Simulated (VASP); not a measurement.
# NiO₂: electron bands

NiO₂, trigonal, space group R3̄m (No. 166); a = 2.804 Å and c = 20.923 Å. These bands were computed with LDA and spin–orbit coupling in VASP (12 × 12 × 12 k-points). Zero is the top of the valence band.

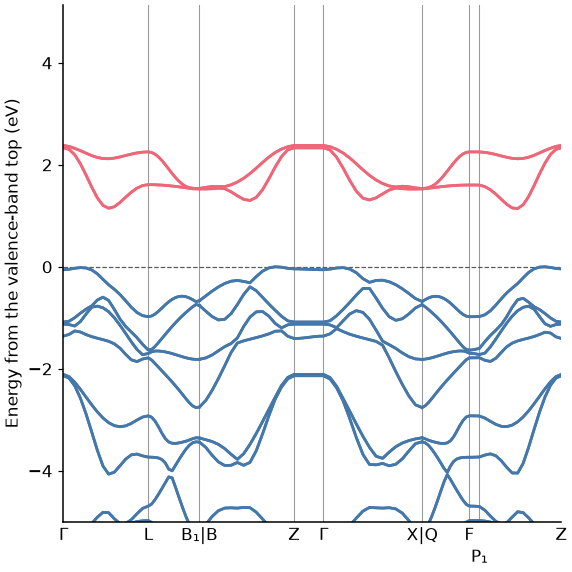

Along this path the valence-band top lies between Z and B (about 20 % of the way from Z) and the conduction-band bottom between P₁ and Z (about 47 % of the way from P₁). That makes an indirect gap of 1.14 eV. Vertical transitions start at 1.43 eV, between Z and P₁ (about 47 % of the way from Z). Another minimum, between L and Γ (about 47 % of the way from L), lies only 6 meV higher. LDA as a rule gives too small a gap, so the measured one is probably larger. The run says nothing on whether this crystal structure is the stable one.

| point | highest filled (eV) | lowest empty (eV) | difference (eV) |
| --- | --- | --- | --- |
| Γ | −0.06 | 2.33 | 2.39 |
| L | −0.98 | 1.61 | 2.59 |
| B₁ | −0.66 | 1.53 | 2.19 |
| B | −0.66 | 1.53 | 2.19 |
| Z | −0.04 | 2.33 | 2.37 |
| X | −0.68 | 1.53 | 2.21 |
| Q | −0.68 | 1.53 | 2.21 |
| F | −0.98 | 1.60 | 2.58 |
| P₁ | −0.98 | 1.60 | 2.58 |

The run (VASP, SCF and bands, LDA, spin-orbit, NiO2, 3 atoms, k-mesh 12×12×12, cutoff 520 eV) took 14 min on 4 MPI ranks of AMD EPYC 9R45 (Zen 5), shared host.
